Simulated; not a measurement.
# Single-point calculation of W

System: W (I4mm, 8 atoms in the cell).
Method: DFT r2SCAN, scalar-relativistic, plane waves, PAW, no spin polarisation.

The structure derives from an entry of the Crystallography Open Database. It belongs to a series of runs on one base structure; here: atom 1 (W) moved by (-0.225, +0.000) A along y and z. Figures and captions count atoms from 1; the log counts them from 0 in places.

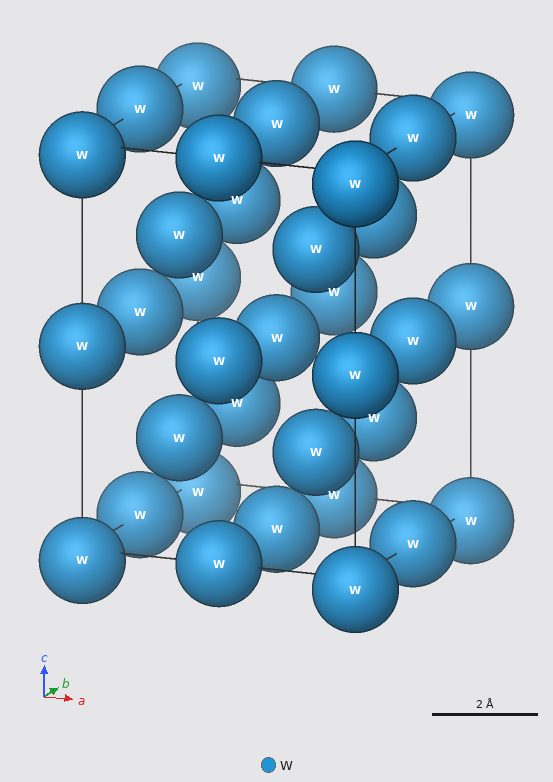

Fig. 1: The structure (spheres-only view of the cell 2 times as large as that of the calculation, set on its symmetry axes, seen slightly off an axis). An atom can appear more than once, as a periodic image.

Input file
```yaml
crystal:
  lattice:
    - [0.0, 4.0171526489, 4.0171526489]
    - [4.0171526489, 0.0, 4.0171526489]
    - [4.0171526489, 4.0171526489, 0.0]
  atoms:
    - { symbol: W, position: [-0.0280049104, 0.0280049104, -0.0280049104] }
    - { symbol: W, position: [0.0, 0.0, 0.5] }
    - { symbol: W, position: [0.0, 0.5, 0.0] }
    - { symbol: W, position: [0.0, 0.5, 0.5] }
    - { symbol: W, position: [0.5, 0.0, 0.0] }
    - { symbol: W, position: [0.5, 0.0, 0.5] }
    - { symbol: W, position: [0.5, 0.5, 0.0] }
    - { symbol: W, position: [0.5, 0.5, 0.5] }
basis:
  ecutwfc: 500
kpoints:
  mp_grid: { grid: [14, 14, 14] }
hamiltonian:
  xc: r2scan
scf:
  occupations: { method: gaussian, width: 0.15 }
output:
  forces: true
  stress: true
  eigenvalues: true
```

Hardware: 2 threads of Oxide Virtual Turin-like (Zen 5), 32 GiB of memory available, shared host.

Command:
```bash
dft run input.yaml --threads 2 --pin off --max-ram 5120MiB --backend cpu --events-out ev --progress --plain --runs-dir out
```

The program's output
```
Engine: dft, x86_64-unknown-linux-gnu
Pseudopotentials: kind: paw
Pseudopotential: W, paw, valence charge 14, recommended cutoff 500 eV (meta_gga), W.paw
Functional definition: r2SCAN
  parameter k0 = 0.174
  parameter k1 = 0.065
  parameter a1 = 4.9479
  exchange = r2scan_x(k0 = k0, k1 = k1, a1 = a1)
  correlation = r2scan_c
Crystal: 8 atoms, lattice volume = 129.654 Å³
Basis set: ecut = 500 eV, 3287 PW (Γ), exchange–correlation on 180×180×180 points (64 copies of the dense FFT grid, shifted against one another)
Bands: 68, of which v1, the nominal top of the filled ones, is band 56 counted from 1 (55 counted from 0)
Symmetry: 8 space group operations
Space group: I4mm (ITA 107), of the structure as read, at distance tolerance 5.1e-5 Å
k-points: 244 of 2744 (time reversal used)
Non-local potential: W, projectors of the file, l = 0: 3, l = 1: 2, l = 2: 2, l = 3: 1
PAW form: soft (Blöchl's): semilocal exchange-correlation on the pseudo side does not see the compensation charge
PAW frozen core: W, regenerated for the run's functional (the file was generated under x = pbe(κ = 0.804, μ = 0.2195149727645171), c = pbe(β = 0.06672455060314922))
PAW one-centre angular grid: W, 590 points (default); XC on 160 Gauss nodes
Initial density: superposition of atomic densities (neutral atoms: chi_scale 0, normalization atom), corrected by the library's trained network
Initial wavefunctions: pseudopotential atomic-orbital guess
Functional: x = r2scan, c = r2scan; τ floored in thin density (d = 2e-4 eV/Å³)
SCF iter   1: F=—  HF=-83173.589090 eV  |F-HF|=—  |Δ(HF+E_count)|=         —  Δρ=7.03e-3  dr2=4.15e-2  dr2_τ=3.61e-1  ethr=1.77e-3  ⟨swp⟩=4.7  Hψ=61307  notcnv=0
preconditioner: auto → Kerker (q_TF=auto, 2.663 Å⁻¹)  [metal: Δε(μ)=0.001 eV  Ē_g=4.881 eV  σ=0.150 eV  W_gap=0.00  n_scr=50 (ndim 8)  ℏωp=22.6 eV  f_vac=0.000  D(μ)=9.08/eV (n_scr^D=112)]
SCF iter   2: F=—  HF=-83173.693210 eV  |F-HF|=—  |Δ(HF+E_count)|=   1.04e-1  Δρ=4.24e-3  dr2=1.17e-2  dr2_τ=1.27e-3  ethr=3.71e-5  ⟨swp⟩=2.0  Hψ=25084  notcnv=0  defer=1
SCF iter   3: F=—  HF=-83173.695333 eV  |F-HF|=—  |Δ(HF+E_count)|=   2.12e-3  Δρ=9.13e-4  dr2=1.95e-3  dr2_τ=4.74e-4  ethr=1.05e-5  ⟨swp⟩=2.1  Hψ=23343  notcnv=0  defer=1
SCF iter   4: F=—  HF=-83173.695308 eV  |F-HF|=—  |Δ(HF+E_count)|=   2.46e-5  Δρ=2.89e-4  dr2=7.89e-5  dr2_τ=1.54e-5  ethr=1.74e-6  ⟨swp⟩=2.0  Hψ=21180  notcnv=0  defer=1
SCF iter   5: F=—  HF=-83173.695501 eV  |F-HF|=—  |Δ(HF+E_count)|=   1.92e-4  Δρ=8.86e-5  dr2=9.05e-6  dr2_τ=1.27e-6  ethr=7.05e-8  ⟨swp⟩=2.0  Hψ=21744  notcnv=0  defer=1
SCF iter   6: F=—  HF=-83173.695503 eV  |F-HF|=—  |Δ(HF+E_count)|=   2.51e-6  Δρ=1.88e-5  dr2=3.37e-7  dr2_τ=5.17e-8  ethr=8.08e-9  ⟨swp⟩=2.0  Hψ=21765  notcnv=0  defer=1
SCF iter   7: F=—  HF=-83173.695503 eV  |F-HF|=—  |Δ(HF+E_count)|=   6.61e-8  Δρ=7.16e-6  dr2=1.40e-7  dr2_τ=2.47e-8  ethr=8.93e-11  ⟨swp⟩=10.6  Hψ=66650  notcnv=0
SCF iter   8: F=-83173.695503 eV  HF=-83173.695503 eV  |F-HF|=5.97e-10  |Δ(HF+E_count)|=   1.57e-8  Δρ=2.00e-6  dr2=4.57e-9  dr2_τ=3.68e-10  ethr=8.93e-11  ⟨swp⟩=4.0  Hψ=48974  notcnv=0
SCF 1 converged in 8 iterations: F = -83173.695503 eV  dr2 = 4.57e-9
  greatest PAW one-centre occupation: 0.999 electrons in one spin orbital (limit 2), on the W atom at site 5 (counted from 0), in its partial waves of l = 0
SCF converged after 8 iterations
Free energy (F): -83173.695503 eV
Harris-Foulkes:  -83173.695503 eV  (|F-HF|=5.97e-10)
Internal energy: -83173.593869 eV  (E = F + TS)
E sigma→0 (E₀):  -83173.644686 eV
Entropy (-TS):   -0.101634 eV (-12.704 meV/atom)
Fermi energy:    21.464646 eV
--- Per-component energies (eV) ---
  E_band       = -817.294074
  E_kinetic    = 3604.024885
  E_local      = -4963.194514  (includes V_loc(G=0)·N_el)
  E_nonlocal   = 12.449350
  E_hartree    = 1781.952881
  E_xc         = -1989.870710
  E_vxc        = -2076.524756  (∫ρ·V_xc dr)
  E_paw        = -68745.612950  (= ΣΔE_a)
  E_vpaw       = -1065.659296  (= ΣTr[D̂ρ^β])
  E_aug_tail   = -0.000383  (compensation charges beyond the density's cutoff)
  E_vtau       = 107.703792  (kinetic-family band-sum trace: ∫τ·v_τ [+ j·A + Jᵃ·Aᵃ] dr)
  E_ewald      = -12868.638837
  E_core_change = -4.703590  (= ΣΔE_core)
  E_smearing   = -0.101634  (= −TS)
  E_closure    = 0.000000  (closes the sum)
  Σ components = -83173.695503   (vs F -83173.695503, Δ=0.00e0)
--- Forces (eV/Å), atoms counted from 1 ---
  atom   1  W      0.00000000     2.27611607     0.00000000
  atom   2  W     -1.34822332    -0.79745379    -0.00000000
  atom   3  W      0.00000000     0.46378843     0.00000000
  atom   4  W     -0.00000000    -0.79745379     1.34822332
  atom   5  W     -0.00000000    -0.79745379    -1.34822332
  atom   6  W     -0.00000000     0.46378843    -0.00000000
  atom   7  W      1.34822332    -0.79745379    -0.00000000
  atom   8  W      0.00000000    -0.01387544     0.00000000
  max |Σ_I F_I| component: 2.32e-6 eV/Å
--- Stress (GPa, compression-positive) ---
        3.446531       0.000000       0.000000
        0.000000      -2.508918       0.000000
        0.000000       0.000000       3.446531
  P = ⅓ Tr σ = 1.4614 GPa (14.614 kbar)
--- Band table (eV; the first three rows and the last of 244) ---
  k-point 0: bands = ["-54.0493", "-53.9400", "-53.9190", "-53.9190", "-53.8999", "-53.8929", "-53.8779", "-53.8530", "-18.3213", "-18.3064", "-18.3064", "-18.2940", "-18.2215", "-18.2215", "-18.2081", "-17.4935", "-17.4935", "-17.4725", "-17.4722", "-17.4501", "-17.4501", "-17.2044", "-17.2044", "-17.1896", "-17.1844", "-17.1844", "-17.1519", "-17.1519", "-17.1470", "-17.0044", "-17.0031", "-17.0031", "11.9231", "15.4788", "15.5044", "15.5060", "15.5060", "15.6338", "15.6524", "15.6590", "16.5632", "16.6126", "16.6126", "20.5281", "20.5281", "20.5673", "20.6615", "20.7063", "20.7146", "20.7146", "20.7613", "20.8207", "20.8207", "20.9075", "21.9648", "21.9971", "21.9971", "22.0010", "24.0585", "24.1818", "24.5829", "24.5829", "24.7315", "26.6982", "26.7310", "26.7310", "26.7637", "26.7899"]
  k-point 1: bands = ["-54.0478", "-53.9400", "-53.9198", "-53.9185", "-53.8999", "-53.8932", "-53.8784", "-53.8534", "-18.3143", "-18.2996", "-18.2963", "-18.2838", "-18.2138", "-18.2137", "-18.2005", "-17.5032", "-17.4930", "-17.4748", "-17.4716", "-17.4503", "-17.4482", "-17.2141", "-17.2088", "-17.1937", "-17.1933", "-17.1855", "-17.1582", "-17.1529", "-17.1486", "-17.0199", "-17.0058", "-17.0049", "11.9831", "15.4882", "15.5378", "15.5572", "15.5575", "15.6757", "15.6947", "15.7027", "16.5968", "16.6508", "16.6551", "20.4560", "20.4917", "20.5829", "20.6239", "20.6713", "20.7156", "20.7519", "20.7711", "20.8193", "20.8546", "20.9215", "21.8056", "21.8877", "21.9188", "21.9713", "23.9473", "24.1516", "24.3363", "24.3395", "24.5964", "26.5789", "26.6346", "26.7141", "26.7142", "26.7394"]
  k-point 2: bands = ["-54.0432", "-53.9406", "-53.9221", "-53.9170", "-53.8999", "-53.8941", "-53.8800", "-53.8544", "-18.2953", "-18.2798", "-18.2727", "-18.2465", "-18.1919", "-18.1908", "-18.1784", "-17.5274", "-17.5023", "-17.4787", "-17.4721", "-17.4451", "-17.4404", "-17.2457", "-17.2318", "-17.2097", "-17.2058", "-17.1893", "-17.1787", "-17.1541", "-17.1481", "-17.0674", "-17.0116", "-17.0103", "12.1607", "15.4687", "15.6731", "15.7067", "15.7067", "15.7991", "15.8195", "15.8323", "16.6993", "16.7653", "16.7809", "20.2261", "20.2714", "20.3810", "20.6158", "20.6467", "20.7897", "20.8023", "20.8796", "20.9330", "20.9588", "20.9937", "21.4345", "21.6251", "21.6936", "21.7853", "23.5460", "23.7375", "23.7401", "24.0766", "24.3655", "26.2619", "26.3069", "26.3454", "26.4627", "26.4704"]
  k-point 243: bands = ["-53.9788", "-53.9585", "-53.9403", "-53.9193", "-53.9193", "-53.8945", "-53.8776", "-53.8639", "-18.0325", "-17.9974", "-17.9974", "-17.9383", "-17.8848", "-17.8848", "-17.7934", "-17.7934", "-17.6891", "-17.6231", "-17.5631", "-17.5582", "-17.5582", "-17.5091", "-17.4930", "-17.4078", "-17.2837", "-17.2837", "-17.2153", "-17.2153", "-17.1861", "-17.1861", "-17.1425", "-17.1425", "14.9810", "15.1082", "17.0915", "17.1307", "17.1307", "17.1406", "17.4604", "17.4888", "18.0751", "18.5085", "18.9428", "18.9428", "18.9986", "19.1765", "19.2113", "19.2113", "19.3213", "19.3213", "19.6137", "19.6163", "19.7157", "19.7157", "21.1012", "21.8153", "21.9719", "22.2832", "22.2832", "22.4549", "22.9647", "22.9647", "23.1043", "23.1390", "23.2723", "23.2723", "23.8069", "23.8512"]
```

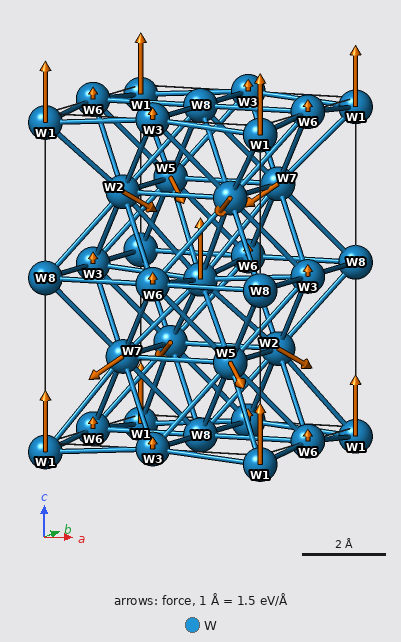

Fig. 2: Forces on the atoms as orange arrows (ball-and-stick view of the cell 2 times as large as that of the calculation, set on its symmetry axes, seen slightly off an axis; atoms are numbered from 1 in the order of the input); the smallest are left out. The largest act on W1 (2.28 eV/Å); W2, W4, W5, W7 (1.57 eV/Å). The geometry is not a stationary point of this energy.

Summary

```json
{"quantity": "outcome", "value": "converged"}
{"quantity": "space group (tolerance 0.01 Å)", "value": "I4mm (107)"}
{"quantity": "electrons treated", "value": "112"}
{"quantity": "free energy", "value": "−83173.6955 eV"}
{"quantity": "Fermi energy", "value": "21.465 eV"}
{"quantity": "gap on the k-point mesh", "value": "none (metallic)"}
{"quantity": "pressure", "value": "1.46 GPa"}
{"quantity": "largest force (length of the vector)", "value": "2.276 eV/Å"}
{"quantity": "wall time", "value": "81 s (CPU time 2.6 min)"}
{"quantity": "peak memory", "value": "2.1 GiB"}
```

Spin–orbit coupling is left out, which matters for W.
